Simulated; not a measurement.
# Relaxation around Bi on the Zn site in ZnGa₂S₄

Bi on the Zn site in ZnGa₂S₄, a crystal with space group P4̄2m: neutral, in a supercell of 56 atoms whose total spin moment was set to 1 μB. The atoms were relaxed with PBEsol.

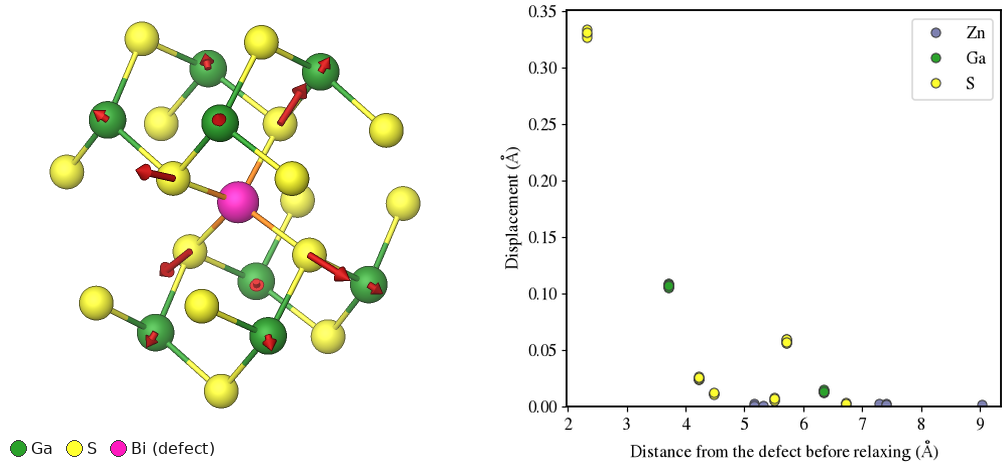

Left: the surroundings of the defect before relaxing, with arrows 4 times as long as the displacements. Right: how far each other atom moves.

The nearest neighbours of the Bi atom are four S. Their distance from it grows from 2.32 to 2.65 Å on average. The largest displacement of another atom is 0.33 Å; beyond 5.2 Å, half the shortest distance between a defect and its periodic image, no atom moves by more than 0.07 Å.

Cost of the run (relaxation of atoms, PBEsol, spin-polarised, Zn7Ga16BiS32, 56 atoms, k-mesh 1×1×1, cutoff 420 eV): 89 s of wall time on 4 threads of Arm Neoverse V1, shared host.
